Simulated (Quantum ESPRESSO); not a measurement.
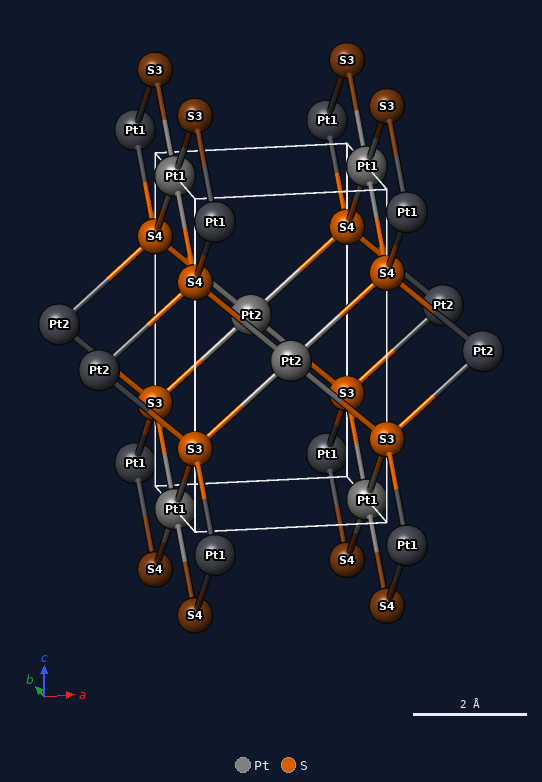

**Figure 1.** The structure (ball-and-stick view of the cell of the calculation, seen slightly off an axis; neighbours outside the cell are drawn fainter; atoms are numbered from 1 in the order of the input). An atom can appear more than once, as a periodic image. Near neighbours in the periodic cell (some may lie outside the picture): Pt has 4 S at 2.32 Å; S has 4 Pt at 2.32 Å.

## Single-point calculation of PtS

The run: single-point calculation of PtS (P4₂/mmc, 4 atoms in the cell). Method and program: Kohn-Sham DFT of a periodic cell, PBE, SG15 PBE 1.2, no spin polarisation (Quantum ESPRESSO 7.5).

The structure derives from a Materials Project entry.

Input
```
&CONTROL
  calculation = 'scf'
  prefix = 'pwscf'
  outdir = './tmp'
  pseudo_dir = './pseudo'
  tprnfor = .true.
  tstress = .true.
  disk_io = 'nowf'
/
&SYSTEM
  ibrav = 0
  nat = 4
  ntyp = 2
  ecutwfc = 70
  nbnd = 33
  occupations = 'smearing'
  smearing = 'fd'
  degauss = 0.00367493
/
&ELECTRONS
  conv_thr = 8d-10
  electron_maxstep = 120
  mixing_beta = 0.5
/
ATOMIC_SPECIES
Pt   195.0840 Pt_ONCV_PBE-1.2.upf
S     32.0600 S_ONCV_PBE-1.2.upf
CELL_PARAMETERS angstrom
   3.4944617300    0.0000000000    0.0000000000
   0.0000000000    3.4944617300    0.0000000000
   0.0000000000    0.0000000000    6.1162938900
ATOMIC_POSITIONS crystal
Pt     0.0000000000    0.5000000000    0.0000000000
Pt     0.5000000000    0.0000000000    0.5000000000
S      0.0000000000    0.0000000000    0.2500000000
S      0.0000000000    0.0000000000    0.7500000000
K_POINTS automatic
3 3 2 0 0 0
```

Machine: 2 threads of Arm Neoverse V2, 24 GiB of memory available, shared host.

Launched with:
```bash
OMP_NUM_THREADS=1 mpirun -n 2 pw.x -in pw.in > pw.out
```

Output
```
This program is part of the open-source Quantum ESPRESSO suite
     for quantum simulation of materials; please cite
         "P. Giannozzi et al., J. Phys.:Condens. Matter 21 395502 (2009);
         "P. Giannozzi et al., J. Phys.:Condens. Matter 29 465901 (2017);
         "P. Giannozzi et al., J. Chem. Phys. 152 154105 (2020);
          URL
     in publications or presentations arising from this work. More details at

     Message from routine setup:
     using ibrav=0 with symmetry is DISCOURAGED, use correct ibrav instead

     Subspace diagonalization in iterative solution of the eigenvalue problem:
     a serial algorithm will be used

     --------------------
     sticks:   dense  smooth     PW     G-vecs:    dense   smooth      PW
     Min         486     486    138                19962    19962    2988
     Max         487     487    139                19967    19967    2993
     Sum         973     973    277                39929    39929    5981

     Using Slab Decomposition

     bravais-lattice index     =            0
     lattice parameter (alat)  =       6.6036  a.u.
     unit-cell volume          =     504.0174 (a.u.)^3
     number of atoms/cell      =            4
     number of atomic types    =            2
     number of electrons       =        48.00
     number of Kohn-Sham states=           33
     kinetic-energy cutoff     =      70.0000  Ry
     charge density cutoff     =     280.0000  Ry
     scf convergence threshold =      8.0E-10
     mixing beta               =       0.5000
     number of iterations used =            8  plain     mixing
     Exchange-correlation= PBE
                           (   1   4   3   4   0   0   0)

     celldm(1)=   6.603576  celldm(2)=   0.000000  celldm(3)=   0.000000
     celldm(4)=   0.000000  celldm(5)=   0.000000  celldm(6)=   0.000000

     crystal axes: (cart. coord. in units of alat)
               a(1) = (   1.000000   0.000000   0.000000 )
               a(2) = (   0.000000   1.000000   0.000000 )
               a(3) = (   0.000000   0.000000   1.750282 )

     reciprocal axes: (cart. coord. in units 2 pi/alat)
               b(1) = (  1.000000  0.000000  0.000000 )
               b(2) = (  0.000000  1.000000  0.000000 )
               b(3) = (  0.000000  0.000000  0.571336 )

     PseudoPot. # 1 for Pt read from file:
     Pt_ONCV_PBE-1.2.upf
     Pseudo is Norm-conserving, Zval = 18.0
     Generated using ONCVPSP code by D. R. Hamann
     Using radial grid of  602 points,  8 beta functions with:
                l(1) =   0
                l(2) =   0
                l(3) =   1
                l(4) =   1
                l(5) =   2
                l(6) =   2
                l(7) =   3
                l(8) =   3

     PseudoPot. # 2 for S  read from file:
     S_ONCV_PBE-1.2.upf
     Pseudo is Norm-conserving, Zval =  6.0
     Generated using ONCVPSP code by D. R. Hamann
     Using radial grid of  602 points,  4 beta functions with:
                l(1) =   0
                l(2) =   0
                l(3) =   1
                l(4) =   1

     atomic species   valence    mass     pseudopotential
     Pt               18.00   195.08400     Pt( 1.00)
     S                 6.00    32.06000     S ( 1.00)

     16 Sym. Ops., with inversion, found ( 8 have fractional translation)

   Cartesian axes

     site n.     atom                  positions (alat units)
         1        Pt     tau(   1) = (   0.0000000   0.5000000   0.0000000  )
         2        Pt     tau(   2) = (   0.5000000   0.0000000   0.8751411  )
         3        S      tau(   3) = (   0.0000000   0.0000000   0.4375705  )
         4        S      tau(   4) = (   0.0000000   0.0000000   1.3127116  )

     number of k points=     6  Fermi-Dirac smearing, width (Ry)=  0.0037
                       cart. coord. in units 2pi/alat
        k(    1) = (   0.0000000   0.0000000   0.0000000), wk =   0.1111111
        k(    2) = (   0.0000000   0.0000000  -0.2856682), wk =   0.1111111
        k(    3) = (   0.0000000   0.3333333   0.0000000), wk =   0.4444444
        k(    4) = (   0.0000000   0.3333333  -0.2856682), wk =   0.4444444
        k(    5) = (   0.3333333   0.3333333   0.0000000), wk =   0.4444444
        k(    6) = (   0.3333333   0.3333333  -0.2856682), wk =   0.4444444

     Dense  grid:    39929 G-vectors     FFT dimensions: (  36,  36,  64)

     Initial potential from superposition of free atoms

     starting charge      47.9255, renormalised to      48.0000
     Starting wfcs are random

     Self-consistent Calculation

     iteration #  1     ecut=    70.00 Ry     beta= 0.50
     Davidson diagonalization with overlap
     ethr =  1.00E-02,  avg # of iterations = 10.5

     Threshold (ethr) on eigenvalues was too large:
     Diagonalizing with lowered threshold

     Davidson diagonalization with overlap
     ethr =  1.60E-04,  avg # of iterations =  5.5

     total energy              =    -526.25733052 Ry
     estimated scf accuracy    <       0.07846700 Ry

     iteration #  2     ecut=    70.00 Ry     beta= 0.50
     Davidson diagonalization with overlap
     ethr =  1.63E-04,  avg # of iterations =  2.0

     total energy              =    -526.25977743 Ry
     estimated scf accuracy    <       0.01802089 Ry

     iteration #  3     ecut=    70.00 Ry     beta= 0.50
     Davidson diagonalization with overlap
     ethr =  3.75E-05,  avg # of iterations =  2.7

     total energy              =    -526.26163522 Ry
     estimated scf accuracy    <       0.00576021 Ry

     iteration #  4     ecut=    70.00 Ry     beta= 0.50
     Davidson diagonalization with overlap
     ethr =  1.20E-05,  avg # of iterations =  2.5

     total energy              =    -526.26241608 Ry
     estimated scf accuracy    <       0.00008923 Ry

     iteration #  5     ecut=    70.00 Ry     beta= 0.50
     Davidson diagonalization with overlap
     ethr =  1.86E-07,  avg # of iterations =  6.3

     total energy              =    -526.26243956 Ry
     estimated scf accuracy    <       0.00000611 Ry

     iteration #  6     ecut=    70.00 Ry     beta= 0.50
     Davidson diagonalization with overlap
     ethr =  1.27E-08,  avg # of iterations =  2.5

     total energy              =    -526.26244146 Ry
     estimated scf accuracy    <       0.00000008 Ry

     iteration #  7     ecut=    70.00 Ry     beta= 0.50
     Davidson diagonalization with overlap
     ethr =  1.60E-10,  avg # of iterations =  4.8

     total energy              =    -526.26244156 Ry
     estimated scf accuracy    <       0.00000002 Ry

     iteration #  8     ecut=    70.00 Ry     beta= 0.50
     Davidson diagonalization with overlap
     ethr =  3.36E-11,  avg # of iterations =  2.0

     End of self-consistent calculation

          k = 0.0000 0.0000 0.0000 (  5023 PWs)   bands (ev):

   -86.1029 -86.1028 -40.5425 -40.5425 -40.4745 -40.4650 -39.6887 -39.6887
    -3.1675  -1.0178   3.4279   5.9856   5.9856   7.9902   8.9282   9.3688
     9.5087   9.5087  10.0837  10.0837  10.1274  10.3513  10.4285  10.7576
    15.6525  15.6525  15.8417  17.5159  19.3229  19.3758  19.9002  19.9002
    22.3611

          k = 0.0000 0.0000-0.2857 (  5014 PWs)   bands (ev):

   -86.1028 -86.1028 -40.5425 -40.5425 -40.4698 -40.4698 -39.6887 -39.6887
    -2.3377  -2.3377   5.9111   5.9111   6.0488   6.0488   8.6228   8.6228
     9.2670   9.2670   9.9859   9.9859  10.2742  10.2742  11.8998  11.8998
    13.7450  13.7450  17.9017  17.9017  18.8281  18.8281  22.5924  22.5924
    22.8436

          k = 0.0000 0.3333 0.0000 (  4982 PWs)   bands (ev):

   -86.1027 -86.1026 -40.5581 -40.5418 -40.4709 -40.4660 -39.6986 -39.6878
    -2.5409  -1.1962   4.3345   5.9674   6.1648   6.4971   8.4396   8.6708
     8.7323   9.6268   9.9076  10.1341  10.2596  11.1337  11.3149  11.6007
    14.7210  14.8486  15.0635  17.1059  19.3964  20.0284  21.1381  22.0806
    22.4392

          k = 0.0000 0.3333-0.2857 (  4966 PWs)   bands (ev):

   -86.1027 -86.1026 -40.5582 -40.5418 -40.4689 -40.4679 -39.6986 -39.6878
    -2.3174  -1.5558   4.8625   5.8652   6.0212   7.1572   7.3261   9.1394
     9.2779   9.4306   9.6284  10.0281  10.3260  11.0200  11.0491  11.3424
    13.0168  15.1786  17.9832  18.0724  18.5279  19.1951  21.4955  21.5629
    22.4697

          k = 0.3333 0.3333 0.0000 (  4982 PWs)   bands (ev):

   -86.1024 -86.1024 -40.5593 -40.5554 -40.4684 -40.4660 -39.6985 -39.6967
    -1.8560  -1.3532   5.2534   5.9736   5.9943   6.0867   7.3339   8.9064
     9.4980   9.6159   9.6562   9.7126  10.7415  10.8304  10.8807  11.5781
    13.2282  15.5264  16.1308  16.2772  18.0317  19.8983  21.5420  21.6947
    22.5947

          k = 0.3333 0.3333-0.2857 (  5000 PWs)   bands (ev):

   -86.1024 -86.1024 -40.5574 -40.5574 -40.4671 -40.4671 -39.6976 -39.6976
    -1.6176  -1.6176   5.5315   5.5315   6.5127   6.5127   7.2955   7.2955
     9.6382   9.6382   9.8349   9.8349  10.9664  10.9664  11.2998  11.2998
    13.8285  13.8285  16.8154  16.8154  19.1308  19.1308  21.5948  21.5948
    23.3427

     the Fermi energy is    12.4408 ev

!    total energy              =    -526.26244156 Ry
     estimated scf accuracy    <          2.5E-10 Ry
     smearing contrib. (-TS)   =      -0.00000040 Ry
     internal energy E=F+TS    =    -526.26244116 Ry

     The total energy is F=E-TS. E is the sum of the following terms:
     one-electron contribution =    -241.82061271 Ry
     hartree contribution      =     135.50851167 Ry
     xc contribution           =     -55.57662857 Ry
     ewald contribution        =    -364.37371155 Ry

     convergence has been achieved in   8 iterations

     Forces acting on atoms (cartesian axes, Ry/au):

     atom    1 type  1   force =     0.00000000    0.00000000    0.00000000
     atom    2 type  1   force =     0.00000000    0.00000000    0.00000000
     atom    3 type  2   force =     0.00000000    0.00000000   -0.00000000
     atom    4 type  2   force =     0.00000000    0.00000000    0.00000000

     Total force =     0.000000     Total SCF correction =     0.000000

     Computing stress (Cartesian axis) and pressure

          total   stress  (Ry/bohr**3)                   (kbar)     P=       22.62
   0.00015045   0.00000000   0.00000000           22.13        0.00        0.00
   0.00000000   0.00015045   0.00000000            0.00       22.13        0.00
   0.00000000   0.00000000   0.00016036            0.00        0.00       23.59

=------------------------------------------------------------------------------=
   JOB DONE.
=------------------------------------------------------------------------------=
```

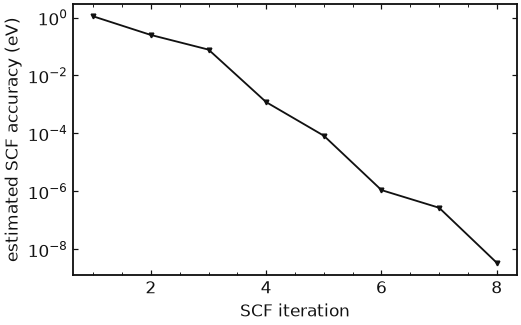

**Figure 2.** Convergence of the self-consistent field: estimated SCF accuracy against the iteration. The field takes 8 iterations in all.

Results in brief

- outcome: converged
- space group (tolerance 0.01 Å): P4₂/mmc (131)
- electrons treated: 48
- free energy: −7160.1653 eV
- Fermi energy: 12.441 eV
- gap on the k-point mesh: 1.12 eV
- pressure: 2.26 GPa
- largest force (length of the vector): under 0.001 eV/Å
- wall time: 8.6 s (CPU time 17 s)
- peak memory: 0.16 GiB

Notes

Points of doubt noted for this run: coarse mesh. Spin–orbit coupling is left out, which matters for Pt.
